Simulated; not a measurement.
# ZnH6: what a guessed cell relaxes into, part 2 of 3

Where does this trial cell of ZnH6 go when cell and atoms are let free?

DFT PBE, scalar-relativistic, plane waves, PAW. The steps go on from the part before.

## (3) A loose first relaxation

input.yaml

```yaml
crystal:
  lattice:
    - [3.8610728, 0.0, 0.0]
    - [0.0, 3.8610728, 0.0]
    - [0.0, 0.0, 3.8610728]
  atoms:
    - { symbol: Zn, position: [0.0, 0.0, 0.0] }
    - { symbol: H, position: [0.19944437, 0.5, 0.5] }
    - { symbol: H, position: [0.5, 0.5, 0.80055563] }
    - { symbol: H, position: [0.5, 0.5, 0.19944437] }
    - { symbol: H, position: [0.5, 0.19944437, 0.5] }
    - { symbol: H, position: [0.5, 0.80055563, 0.5] }
    - { symbol: H, position: [0.80055563, 0.5, 0.5] }
basis:
  ecutwfc: 420
kpoints:
  mp_grid: { grid: [4, 4, 4] }
hamiltonian:
  xc: pbe
scf:
  occupations: { method: gaussian, width: 0.1 }
  lower_state_search: "off"
output:
  forces: true
  stress: true
  eigenvalues: true
relax:
  adjacent_minimum: "off"
  f_tol: 0.04
  max_steps: 70
  cell: { stress_tol: 0.4 }
```

Started as:

```sh
$ dft run input.yaml --threads 1 --pin off --max-ram 2048MiB --backend cpu --events-out ev --progress --plain --runs-dir out
```

The log of the run:

```text
Warning: RAYON_NUM_THREADS=1 ignored (pool sized by the plan → 1); use --threads N
Engine: dft, aarch64-unknown-linux-gnu
Pseudopotentials: kind: paw
Pseudopotential: Zn, paw, valence charge 12, recommended cutoff 420 eV (normal), Zn.paw
Pseudopotential: H, paw, valence charge 1, recommended cutoff 420 eV (normal), H.paw
Functional definition: PBE
  parameter kappa = 0.804
  parameter beta = 0.06672455060314922
  exchange = pbe_x(kappa = kappa, mu = beta*pi^2/3)
  correlation = pbe_c(beta = beta)
Crystal: 7 atoms, lattice volume = 57.560 Å³
Basis set: ecut = 420 eV, 1141 PW (Γ), exchange–correlation on 54×54×54 points (8 copies of the dense FFT grid, shifted against one another)
Bands: 16, of which v1, the nominal top of the filled ones, is band 9 counted from 1 (8 counted from 0)
Symmetry: 48 space group operations
Space group: Pm-3m (ITA 221), of the structure as read, at distance tolerance 3.9e-5 Å
k-points: 10 of 64
Non-local potential: Zn, projectors of the file, l = 0: 2, l = 1: 2, l = 2: 3, l = 3: 1
Non-local potential: H, projectors of the file, l = 0: 2, l = 1: 1
PAW form: soft (Blöchl's): semilocal exchange-correlation on the pseudo side does not see the compensation charge
PAW one-centre angular grid: Zn, 590 points (default); XC on 64 Gauss nodes
PAW one-centre angular grid: H, 110 points (default); XC on 64 Gauss nodes
Initial density: superposition of atomic densities (neutral atoms: chi_scale 0, normalization atom), corrected by the library's trained network
Initial wavefunctions: pseudopotential atomic-orbital guess
Functional: x = pbe(κ = 0.804, μ = 0.2195149727645171), c = pbe(β = 0.06672455060314922)
SCF iter   1: F=—  HF=-3406.571883 eV  |F-HF|=—  |Δ(HF+E_count)|=         —  Δρ=9.96e-3  dr2=1.35e-1  ethr=1.77e-3  ⟨swp⟩=4.9  Hψ=788  notcnv=0  defer=3
preconditioner: auto → none  [metal: Δε(μ)=0.079 eV  Ē_g=10.773 eV  σ=0.100 eV  W_gap=0.39  n_scr=6 (ndim 8)  ℏωp=20.8 eV  f_vac=0.000  D(μ)=3.72/eV (n_scr^D=32)  sad-step TF]
SCF iter   2: F=—  HF=-3406.558491 eV  |F-HF|=—  |Δ(HF+E_count)|=   1.34e-2  Δρ=7.65e-3  dr2=7.95e-2  ethr=7.48e-4  ⟨swp⟩=1.0  Hψ=240  notcnv=0  defer=3
SCF iter   3: F=—  HF=-3406.541260 eV  |F-HF|=—  |Δ(HF+E_count)|=   1.72e-2  Δρ=3.29e-3  dr2=1.58e-2  ethr=4.41e-4  ⟨swp⟩=1.0  Hψ=145  notcnv=0  defer=3
SCF iter   4: F=—  HF=-3406.536189 eV  |F-HF|=—  |Δ(HF+E_count)|=   5.07e-3  Δρ=1.18e-3  dr2=3.20e-4  ethr=8.76e-5  ⟨swp⟩=2.4  Hψ=231  notcnv=0  defer=3
SCF iter   5: F=—  HF=-3406.536841 eV  |F-HF|=—  |Δ(HF+E_count)|=   6.52e-4  Δρ=3.14e-4  dr2=2.22e-5  ethr=1.78e-6  ⟨swp⟩=2.2  Hψ=338  notcnv=0  defer=14
SCF iter   6: F=—  HF=-3406.536917 eV  |F-HF|=—  |Δ(HF+E_count)|=   7.54e-5  Δρ=1.72e-5  dr2=1.01e-7  ethr=1.24e-7  ⟨swp⟩=2.0  Hψ=237  notcnv=0  defer=14
SCF iter   7: F=-3406.536917 eV  HF=-3406.536917 eV  |F-HF|=3.75e-9  |Δ(HF+E_count)|=   3.27e-7  Δρ=2.15e-6  dr2=1.15e-9  ethr=5.56e-10  ⟨swp⟩=7.7  Hψ=748  notcnv=0
SCF 1 converged in 7 iterations: F = -3406.536917 eV  dr2 = 1.15e-9
relax step   1: F+E_penalty+E_count = -3406.53691701 eV  Δ(F+E_penalty+E_count) = +0.000e0 eV  max|allowed force component| = 1.461e0 eV/Å  Δτ_max = 0.0000 Å  P = -12.008 GPa  Ω = 57.560 Å³  (7 SCF iters, dr2 threshold 1.00e-7 eV, accepted)
Crystal: 7 atoms, lattice volume = 49.619 Å³
Basis set: ecut = 420 eV, 949 PW (Γ), exchange–correlation on 54×54×54 points (8 copies of the dense FFT grid, shifted against one another)
Initial density: handed on by an earlier stage of this run
Initial wavefunctions: those handed on with the density
iter 1 solved again at ethr=2.36e-3 eV; its pass at ethr=3.10e-3 eV (dr2=4.25e-1 eV) is discarded
SCF iter   1: F=—  HF=-3409.472932 eV  |F-HF|=—  |Δ(HF+E_count)|=         —  Δρ=2.99e-2  dr2=4.26e-1  ethr=2.36e-3  ⟨swp⟩=1.0  Hψ=1079  notcnv=0
preconditioner: auto → none  [insulator: Δε(μ)=0.635 eV  Ē_g=11.808 eV  σ=0.100 eV  W_gap=0.54  n_scr=6 (ndim 8)  ℏωp=22.4 eV  f_vac=0.000  D(μ)=3.85/eV (n_scr^D=32)  ε∞_Penn≈4.6]
SCF iter   2: F=—  HF=-3409.378411 eV  |F-HF|=—  |Δ(HF+E_count)|=   9.45e-2  Δρ=1.40e-2  dr2=1.31e-1  ethr=2.36e-3  ⟨swp⟩=2.4  Hψ=251  notcnv=0
SCF iter   3: F=—  HF=-3409.366035 eV  |F-HF|=—  |Δ(HF+E_count)|=   1.24e-2  Δρ=9.39e-3  dr2=7.08e-2  ethr=7.30e-4  ⟨swp⟩=2.2  Hψ=344  notcnv=0  defer=20
SCF iter   4: F=—  HF=-3409.346378 eV  |F-HF|=—  |Δ(HF+E_count)|=   1.97e-2  Δρ=9.48e-4  dr2=8.15e-4  ethr=3.94e-4  ⟨swp⟩=2.0  Hψ=253  notcnv=0  defer=20
SCF iter   5: F=—  HF=-3409.346233 eV  |F-HF|=—  |Δ(HF+E_count)|=   1.45e-4  Δρ=3.29e-4  dr2=3.92e-5  ethr=4.53e-6  ⟨swp⟩=2.1  Hψ=289  notcnv=0  defer=17
SCF iter   6: F=—  HF=-3409.346242 eV  |F-HF|=—  |Δ(HF+E_count)|=   8.98e-6  Δρ=8.60e-5  dr2=8.03e-6  ethr=2.18e-7  ⟨swp⟩=2.0  Hψ=225  notcnv=0  defer=17
SCF iter   7: F=—  HF=-3409.346242 eV  |F-HF|=—  |Δ(HF+E_count)|=   6.09e-7  Δρ=4.87e-5  dr2=3.30e-6  ethr=4.46e-8  ⟨swp⟩=2.2  Hψ=213  notcnv=0  defer=17
SCF iter   8: F=-3409.346241 eV  HF=-3409.346241 eV  |F-HF|=2.39e-7  |Δ(HF+E_count)|=   5.66e-7  Δρ=1.48e-5  dr2=3.01e-7  ethr=3.89e-9  ⟨swp⟩=6.6  Hψ=732  notcnv=0
SCF 2 converged in 8 iterations: F = -3409.346241 eV  dr2 = 3.01e-7
relax step   2: F+E_penalty+E_count = -3409.34624088 eV  Δ(F+E_penalty+E_count) = -2.809e0 eV  max|allowed force component| = 2.494e0 eV/Å  Δτ_max = 0.1910 Å  P = -6.966 GPa  Ω = 49.619 Å³  energy of the carried Pulay correction = +8.805e-3 eV  (8 SCF iters, dr2 threshold 7.00e-7 eV, accepted)
Crystal: 7 atoms, lattice volume = 47.897 Å³
Basis set: ecut = 420 eV, 925 PW (Γ), exchange–correlation on 54×54×54 points (8 copies of the dense FFT grid, shifted against one another)
SCF iter   1: F=—  HF=-3411.678726 eV  |F-HF|=—  |Δ(HF+E_count)|=         —  Δρ=6.31e-2  dr2=1.13e0  ethr=3.10e-3  ⟨swp⟩=5.1  Hψ=822  notcnv=0
preconditioner: auto → none  [insulator: Δε(μ)=0.265 eV  Ē_g=13.460 eV  σ=0.100 eV  W_gap=0.94  n_scr=6 (ndim 8)  ℏωp=22.8 eV  f_vac=0.000  D(μ)=0.06/eV (n_scr^D=0)  ε∞_Penn≈3.9]
SCF iter   2: F=—  HF=-3411.400430 eV  |F-HF|=—  |Δ(HF+E_count)|=   2.78e-1  Δρ=2.69e-2  dr2=1.93e-1  ethr=3.10e-3  ⟨swp⟩=2.0  Hψ=281  notcnv=0  defer=16
SCF iter   3: F=—  HF=-3411.354006 eV  |F-HF|=—  |Δ(HF+E_count)|=   4.64e-2  Δρ=4.87e-3  dr2=7.99e-3  ethr=1.07e-3  ⟨swp⟩=2.7  Hψ=280  notcnv=0  defer=19
SCF iter   4: F=—  HF=-3411.348514 eV  |F-HF|=—  |Δ(HF+E_count)|=   5.49e-3  Δρ=1.62e-3  dr2=5.98e-4  ethr=4.44e-5  ⟨swp⟩=2.1  Hψ=325  notcnv=0  defer=18
SCF iter   5: F=—  HF=-3411.348517 eV  |F-HF|=—  |Δ(HF+E_count)|=   2.57e-6  Δρ=2.13e-4  dr2=1.00e-5  ethr=3.32e-6  ⟨swp⟩=2.6  Hψ=239  notcnv=0  defer=18
SCF iter   6: F=-3411.348517 eV  HF=-3411.348517 eV  |F-HF|=6.45e-9  |Δ(HF+E_count)|=   2.69e-7  Δρ=1.57e-5  dr2=9.79e-8  ethr=3.89e-9  ⟨swp⟩=9.0  Hψ=841  notcnv=0
SCF 3 converged in 6 iterations: F = -3411.348517 eV  dr2 = 9.79e-8
relax step   3: F+E_penalty+E_count = -3411.34851721 eV  Δ(F+E_penalty+E_count) = -2.002e0 eV  max|allowed force component| = 1.338e0 eV/Å  Δτ_max = 0.1966 Å  P = +17.381 GPa  Ω = 47.897 Å³  energy of the carried Pulay correction = +1.089e-2 eV  (6 SCF iters, dr2 threshold 7.00e-7 eV, accepted)
[... from here on, the SCF cycles and remarks between the steps are left out ...]
relax step   4: F+E_penalty+E_count = -3411.88599549 eV  Δ(F+E_penalty+E_count) = -5.375e-1 eV  max|allowed force component| = 1.147e0 eV/Å  Δτ_max = 0.0193 Å  P = +5.711 GPa  Ω = 55.906 Å³  energy of the carried Pulay correction = +1.732e-3 eV  (6 SCF iters, dr2 threshold 7.00e-7 eV, accepted)
relax step   5: F+E_penalty+E_count = -3412.14182123 eV  Δ(F+E_penalty+E_count) = -2.558e-1 eV  max|allowed force component| = 2.343e0 eV/Å  Δτ_max = 0.0683 Å  P = +9.691 GPa  Ω = 64.607 Å³  energy of the carried Pulay correction = -6.854e-3 eV  (6 SCF iters, dr2 threshold 7.00e-7 eV, accepted)
relax step   6: F+E_penalty+E_count = -3412.57791224 eV  Δ(F+E_penalty+E_count) = -4.361e-1 eV  max|allowed force component| = 2.653e-1 eV/Å  Δτ_max = 0.0148 Å  P = +2.804 GPa  Ω = 74.147 Å³  energy of the carried Pulay correction = -1.497e-2 eV  (7 SCF iters, dr2 threshold 7.00e-7 eV, accepted)
relax step   7: F+E_penalty+E_count = -3412.71794602 eV  Δ(F+E_penalty+E_count) = -1.400e-1 eV  max|allowed force component| = 1.094e-1 eV/Å  Δτ_max = 0.0199 Å  P = +1.426 GPa  Ω = 84.502 Å³  energy of the carried Pulay correction = -2.258e-2 eV  (7 SCF iters, dr2 threshold 7.00e-7 eV, accepted)
relax step   8: F+E_penalty+E_count = -3412.73701953 eV  Δ(F+E_penalty+E_count) = -1.907e-2 eV  max|allowed force component| = 9.871e-2 eV/Å  Δτ_max = 0.0099 Å  P = -0.231 GPa  Ω = 92.724 Å³  energy of the carried Pulay correction = -2.789e-2 eV  (6 SCF iters, dr2 threshold 7.00e-7 eV, accepted)
relax step   9: F+E_penalty+E_count = -3412.74051988 eV  Δ(F+E_penalty+E_count) = -3.500e-3 eV  max|allowed force component| = 9.915e-3 eV/Å  Δτ_max = 0.0036 Å  P = +0.036 GPa  Ω = 90.771 Å³  energy of the carried Pulay correction = -2.668e-2 eV  (5 SCF iters, dr2 threshold 6.09e-7 eV, accepted)
relax step  10: F+E_penalty+E_count = -3412.89946376 eV  Δ(F+E_penalty+E_count) = -1.589e-1 eV  max|allowed force component| = 5.191e-3 eV/Å  Δτ_max = 0.0000 Å  P = +1.853 GPa  Ω = 90.771 Å³  stress off target by 1.85e0 GPa  SCF on the basis re-selected at this cell (its energy is not comparable with the rows above)  (7 SCF iters)
relax step  11: F+E_penalty+E_count = -3412.97668270 eV  Δ(F+E_penalty+E_count) = -7.722e-2 eV  max|allowed force component| = 4.431e-3 eV/Å  Δτ_max = 0.0099 Å  P = +1.324 GPa  Ω = 99.694 Å³  energy of the carried Pulay correction = -1.059e-2 eV  (7 SCF iters, dr2 threshold 7.00e-7 eV, accepted)
relax step  12: F+E_penalty+E_count = -3413.03819588 eV  Δ(F+E_penalty+E_count) = -6.151e-2 eV  max|allowed force component| = 7.423e-2 eV/Å  Δτ_max = 0.0130 Å  P = +0.869 GPa  Ω = 112.334 Å³  energy of the carried Pulay correction = -3.257e-2 eV  (7 SCF iters, dr2 threshold 7.00e-7 eV, accepted)
relax step  13: F+E_penalty+E_count = -3413.05631466 eV  Δ(F+E_penalty+E_count) = -1.812e-2 eV  max|allowed force component| = 9.183e-3 eV/Å  Δτ_max = 0.0103 Å  P = +0.158 GPa  Ω = 125.998 Å³  energy of the carried Pulay correction = -5.559e-2 eV  (6 SCF iters, dr2 threshold 7.00e-7 eV, accepted)
relax step  14: F+E_penalty+E_count = -3413.05163584 eV  Δ(F+E_penalty+E_count) = +4.679e-3 eV  max|allowed force component| = 3.284e-2 eV/Å  Δτ_max = 0.0036 Å  P = -0.011 GPa  Ω = 130.258 Å³  energy of the carried Pulay correction = -6.194e-2 eV  (7 SCF iters, accepted)
relax step  15: F+E_penalty+E_count = -3413.13807616 eV  Δ(F+E_penalty+E_count) = -8.644e-2 eV  max|allowed force component| = 3.103e-2 eV/Å  Δτ_max = 0.0000 Å  P = +0.468 GPa  Ω = 130.258 Å³  stress off target by 4.68e-1 GPa  SCF on the basis re-selected at this cell (its energy is not comparable with the rows above)  (7 SCF iters)
relax step  16: F+E_penalty+E_count = -3413.15286349 eV  Δ(F+E_penalty+E_count) = -1.479e-2 eV  max|allowed force component| = 7.453e-3 eV/Å  Δτ_max = 0.0063 Å  P = +0.308 GPa  Ω = 139.898 Å³  energy of the carried Pulay correction = -7.722e-3 eV  (6 SCF iters, dr2 threshold 5.48e-7 eV, accepted)
relax step  17: F+E_penalty+E_count = -3413.15866275 eV  Δ(F+E_penalty+E_count) = -5.799e-3 eV  max|allowed force component| = 1.138e-1 eV/Å  Δτ_max = 0.0110 Å  P = +0.262 GPa  Ω = 155.679 Å³  energy of the carried Pulay correction = -2.504e-2 eV  (9 SCF iters, accepted)
relax step  18: F+E_penalty+E_count = -3413.14471600 eV  Δ(F+E_penalty+E_count) = +1.395e-2 eV  max|allowed force component| = 1.026e-1 eV/Å  Δτ_max = 0.0069 Å  P = -0.119 GPa  Ω = 172.633 Å³  energy of the carried Pulay correction = -4.683e-2 eV  (6 SCF iters, dr2 threshold 7.00e-7 eV, accepted)
relax step  19: F+E_penalty+E_count = -3413.14882335 eV  Δ(F+E_penalty+E_count) = -4.107e-3 eV  max|allowed force component| = 1.107e-3 eV/Å  Δτ_max = 0.0003 Å  P = -0.009 GPa  Ω = 169.985 Å³  energy of the carried Pulay correction = -4.365e-2 eV  (5 SCF iters, dr2 threshold 6.58e-7 eV, accepted)
Basis set: ecut = 420 eV, 3287 PW (Γ), exchange–correlation on 80×80×80 points (8 copies of the dense FFT grid, shifted against one another)
iter 1 solved again at ethr=2.22e-6 eV; its pass at ethr=3.10e-3 eV (dr2=4.00e-4 eV) is discarded
SCF iter   1: F=—  HF=-3413.155449 eV  |F-HF|=—  |Δ(HF+E_count)|=         —  Δρ=1.47e-3  dr2=3.82e-4  ethr=2.22e-6  ⟨swp⟩=2.0  Hψ=1147  notcnv=0
preconditioner: auto → Resta (q_TF=auto, 1.877 Å⁻¹)  ε∞=2.4  [insulator: Δε(μ)=3.935 eV  Ē_g=10.083 eV  σ=0.100 eV  W_gap=1.00  n_scr=18 (ndim 8)  ℏωp=12.1 eV  f_vac=0.241  D(μ)=0.00/eV (n_scr^D=0)  ε∞_Penn≈2.4]
SCF iter   2: F=—  HF=-3413.177774 eV  |F-HF|=—  |Δ(HF+E_count)|=   2.23e-2  Δρ=7.63e-4  dr2=7.40e-5  ethr=2.12e-6  ⟨swp⟩=2.0  Hψ=320  notcnv=0
SCF iter   3: F=—  HF=-3413.191837 eV  |F-HF|=—  |Δ(HF+E_count)|=   1.41e-2  Δρ=3.49e-4  dr2=3.45e-5  ethr=4.11e-7  ⟨swp⟩=2.0  Hψ=320  notcnv=0
SCF iter   4: F=—  HF=-3413.196933 eV  |F-HF|=—  |Δ(HF+E_count)|=   5.10e-3  Δρ=2.24e-5  dr2=1.57e-6  ethr=1.92e-7  ⟨swp⟩=2.0  Hψ=281  notcnv=0
SCF iter   5: F=—  HF=-3413.196942 eV  |F-HF|=—  |Δ(HF+E_count)|=   8.94e-6  Δρ=3.04e-5  dr2=8.39e-7  ethr=8.74e-9  ⟨swp⟩=2.0  Hψ=226  notcnv=0
SCF iter   6: F=—  HF=-3413.196941 eV  |F-HF|=—  |Δ(HF+E_count)|=   3.60e-7  Δρ=4.45e-6  dr2=7.96e-8  ethr=4.66e-9  ⟨swp⟩=2.0  Hψ=210  notcnv=0
SCF iter   7: F=-3413.196941 eV  HF=-3413.196941 eV  |F-HF|=5.97e-9  |Δ(HF+E_count)|=   1.40e-7  Δρ=9.71e-7  dr2=1.28e-9  ethr=2.49e-11  ⟨swp⟩=3.7  Hψ=578  notcnv=0
the search or the solves at the SCF's close seem to have found levels that the self-consistency loop had missed (the run counts 1). By its estimate they hold under 1e-12 electrons; where the run keeps them, the occupations were computed again with them
SCF 20 converged in 7 iterations: F = -3413.196941 eV  dr2 = 1.28e-9
relax step  20: F+E_penalty+E_count = -3413.19694140 eV  Δ(F+E_penalty+E_count) = -4.812e-2 eV  max|allowed force component| = 1.535e-3 eV/Å  Δτ_max = 0.0000 Å  P = +0.101 GPa  Ω = 169.985 Å³  stress off target by 1.01e-1 GPa  SCF on the basis re-selected at this cell (its energy is not comparable with the rows above)  (7 SCF iters)
basis re-selected at this cell: Δ(F+E_penalty+E_count) = -4.812e-2 eV, ΔP = +0.109 GPa vs the last step (what re-selecting the basis moved, of the pressure what is left beyond the Pulay correction that the steps carried, after the strain that the cell walked since its last selection, with what the two solves' SCF thresholds leave and, on support functions, any second-order correction that the steps lacked; it is no measure of the basis error at this ecutwfc). The dense FFT grid was sized anew with the basis: this SCF ran on 40×40×40 points, the steps before it on 36×36×36, so part of this shift can come from that change (see relax.cell in the input reference). This SCF's stress stands 1.01e-1 GPa from its target on what of the cell is left free (relax.cell.stress_tol is 4.00e-1 GPa) and its largest allowed force component is 1.54e-3 eV/Å (relax.f_tol is 4.00e-2 eV/Å): within both
SCF converged after 7 iterations
Free energy (F): -3413.196941 eV
Harris-Foulkes:  -3413.196941 eV  (|F-HF|=5.97e-9)
Internal energy: -3413.196941 eV  (E = F + TS)
E sigma→0 (E₀):  -3413.196941 eV
Fermi energy:    -1.562624 eV
--- Per-component energies (eV) ---
  E_band       = -137.481942
  E_kinetic    = 209.082509
  E_local      = -2710.384565  (includes V_loc(G=0)·N_el)
  E_nonlocal   = 622.554347
  E_hartree    = 1127.507051
  E_xc         = -187.515654
  E_vxc        = -115.905951  (∫ρ·V_xc dr)
  E_paw        = -1829.217258  (= ΣΔE_a)
  E_vpaw       = -397.834059  (= ΣTr[D̂ρ^β])
  E_aug_tail   = -0.007864  (compensation charges beyond the density's cutoff)
  E_ewald      = -645.215509
  E_smearing   = -0.000000  (= −TS)
  E_closure    = 0.000000  (closes the sum)
  Σ components = -3413.196941   (vs F -3413.196941, Δ=0.00e0)
--- Forces (eV/Å), atoms counted from 1 ---
  atom   1  Zn    -0.00000000     0.00000000    -0.00000000
  atom   2  H     -0.00153529     0.00000000    -0.00000000
  atom   3  H      0.00000000     0.00000000     0.00153529
  atom   4  H     -0.00000000    -0.00000000    -0.00153529
  atom   5  H      0.00000000    -0.00153529     0.00000000
  atom   6  H     -0.00000000     0.00153529    -0.00000000
  atom   7  H      0.00153529    -0.00000000     0.00000000
  max |Σ_I F_I| component: 6.59e-19 eV/Å
--- Stress (GPa, compression-positive) ---
        0.100791       0.000000       0.000000
        0.000000       0.100791       0.000000
        0.000000       0.000000       0.100791
  P = ⅓ Tr σ = 0.1008 GPa (1.008 kbar)
--- Band table (eV; the first three rows and the last of 10) ---
  k-point 0: bands = ["-8.8308", "-8.2524", "-8.2524", "-7.9400", "-7.9400", "-7.9400", "-7.9312", "-7.9312", "-3.7499", "1.1969", "1.1969", "1.1969", "3.9919", "3.9919", "3.9919", "4.0261"]
  k-point 1: bands = ["-8.7518", "-8.3226", "-8.2438", "-7.9406", "-7.9406", "-7.9399", "-7.9372", "-7.9333", "-3.7815", "1.0422", "1.4370", "1.4370", "3.1931", "3.5215", "3.5215", "4.2962"]
  k-point 2: bands = ["-8.6198", "-8.4468", "-8.2345", "-7.9436", "-7.9413", "-7.9413", "-7.9399", "-7.9345", "-3.8126", "0.9240", "1.8505", "1.8505", "2.7963", "2.8500", "2.8500", "4.2230"]
  k-point 9: bands = ["-8.4185", "-8.4185", "-8.4185", "-7.9377", "-7.9377", "-7.9258", "-7.9258", "-7.9258", "-3.5826", "0.4600", "0.4600", "0.4600", "0.5048", "5.5923", "5.5923", "5.5923"]
--- Relaxed structure (17 steps of the walk, 17 accepted, 3 SCFs on fresh bases) ---
  F+E_penalty+E_count = -3413.19694140 eV   max|allowed force component| = 1.535e-3 eV/Å   (the final SCF, on the basis selected at the relaxed cell)
  cell:  # Å, volume = 169.9851 Å³
    - [5.539496942005004, -8.153103431239299e-33, 1.9259299443872348e-34]
    - [-7.382731453484405e-33, 5.539496942005004, -1.6049416203226964e-34]
    - [1.0913603018194334e-33, -4.172848212839012e-34, 5.539496942005004]
  atoms:
    - { symbol: Zn, position: [-5.295148864477179e-19, 1.3959937915439859e-18, 7.060198485969606e-19] }
    - { symbol: H, position: [0.06771174140092096, 0.5000000000000001, 0.5000000000000001] }
    - { symbol: H, position: [0.5000000000000001, 0.5000000000000001, 0.9322882585990789] }
    - { symbol: H, position: [0.5000000000000001, 0.5000000000000001, 0.06771174140092098] }
    - { symbol: H, position: [0.5000000000000001, 0.06771174140092098, 0.5000000000000001] }
    - { symbol: H, position: [0.5000000000000001, 0.9322882585990789, 0.5000000000000001] }
    - { symbol: H, position: [0.9322882585990789, 0.5000000000000001, 0.5000000000000001] }
```

Wall time 24 s (1 thread of Arm Neoverse V1, shared host); peak memory 0.36 GiB.

Step by step:

```
step  energy from step 1 (eV/cell)  largest force component (eV/Å)  pressure (GPa)  volume (Å³)
   1                        0.0000                          1.4613          -12.01        57.56
   2                       -2.8093                          2.4940           -6.97        49.62
   3                       -4.8116                          1.3376           17.38        47.90
   4                       -5.3491                          1.1468            5.71        55.91
   5                       -5.6049                          2.3426            9.69        64.61
   6                       -6.0410                          0.2653            2.80        74.15
   7                       -6.1810                          0.1094            1.43        84.50
   8                       -6.2001                          0.0987           -0.23        92.72
   9                       -6.2036                          0.0099            0.04        90.77
  10                       -6.3625                          0.0052            1.85        90.77
  11                       -6.4398                          0.0044            1.32        99.69
  12                       -6.5013                          0.0742            0.87       112.33
  13                       -6.5194                          0.0092            0.16       126.00
  14                       -6.5147                          0.0328           -0.01       130.26
  15                       -6.6012                          0.0310            0.47       130.26
  16                       -6.6159                          0.0075            0.31       139.90
  17                       -6.6217                          0.1138            0.26       155.68
  18                       -6.6078                          0.1026           -0.12       172.63
  19                       -6.6119                          0.0011           -0.01       169.99
  20                       -6.6600                          0.0015            0.10       169.99
```

Step 1 is the start. Steps 10, 15, 20 each repeat the geometry before them on a plane-wave basis chosen anew, so the energy can jump there without any move. The walk judges its steps with a correction for the finite basis (Pulay term) that this column leaves out, so accepted steps can climb here and lower ones be refused.

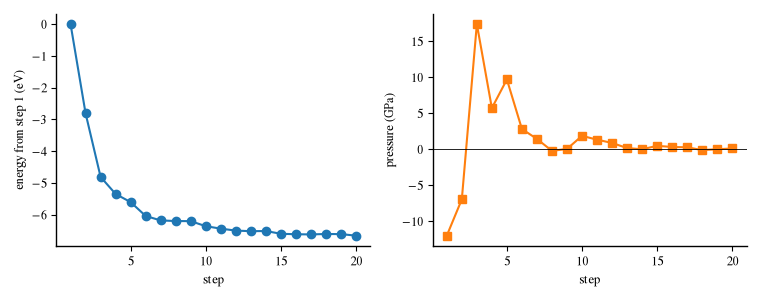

Energy and pressure along the relaxation.

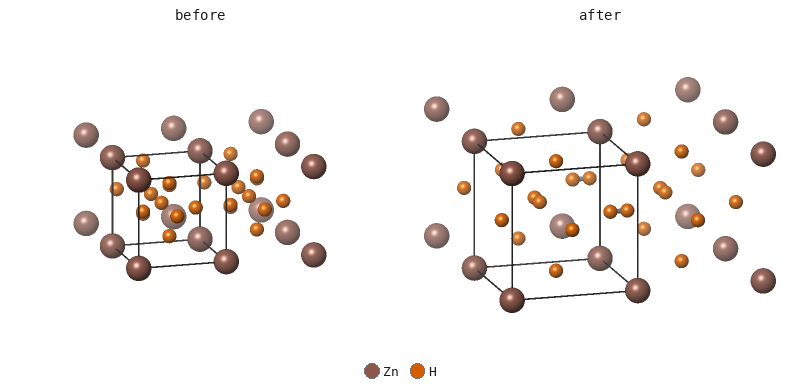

The structure before (left) and after (right) the relaxation, drawn at the same scale.

|  | before | after | change |
| --- | --- | --- | --- |
| a (Å) | 3.861 | 5.539 | +43.5 % |
| b (Å) | 3.861 | 5.539 | +43.5 % |
| c (Å) | 3.861 | 5.539 | +43.5 % |
| volume (Å³/atom) | 8.22 | 24.28 | +195.3 % |
| shortest distance (Å) | 1.540 | 0.750 | -51.3 % |
| space group (0.01 Å) | Pm-3m | Pm-3m | same |

The end holds layers, chains or molecules that no bond joins, and this functional has no dispersion term, so the space between them comes out too large.

Forces and stress were held to the start's 48 operations: a distortion of lower symmetry was not tested.

(Part 2 of 3 ends here.)
